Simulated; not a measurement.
# MgTe: infrared and Raman lines

MgTe, cubic, space group F4̄3m (No. 216), with a = 6.412 Å. Zone-centre modes computed with PBE+D3(BJ) by linear response (a plane-wave cutoff of 420 eV and 8 × 8 × 8 k-points), at the computed lattice constants. Each line is drawn with a width of 10 cm⁻¹, chosen for the plot; the lines are those of transverse modes, and the longitudinal ones of polar modes lie higher.

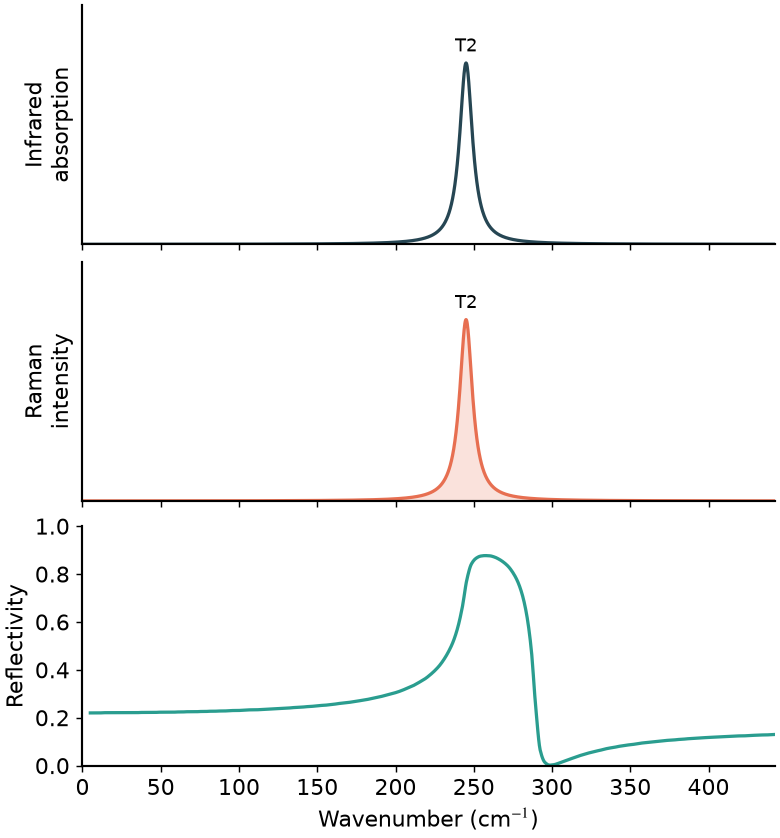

With two atoms in the primitive cell there are 3 optical modes. The two transverse ones lie at 245.1 cm⁻¹; the longitudinal one is lifted by its electric field. The crystal lacks a centre of inversion, which lets a mode appear in both spectra: 245 cm⁻¹. The vibrations raise the dielectric constant from 5.52 (electrons alone) to 7.71. By the Lyddane–Sachs–Teller relation the longitudinal partner of the single infrared mode then lies at 290 cm⁻¹. More than 80 % of the light is reflected from about 245 to 275 cm⁻¹: the reststrahlen band. The reflectivity treats each mode as an oscillator whose damping is assumed to be 2 % of its frequency.

MgTe normally takes another structure (P6₃mc).

Measured cost: 75 s on 4 threads of Arm Neoverse V2, shared host (DFPT phonons and Raman tensors, PBE+D3(BJ), MgTe, 2 atoms, k-mesh 8×8×8, cutoff 420 eV).
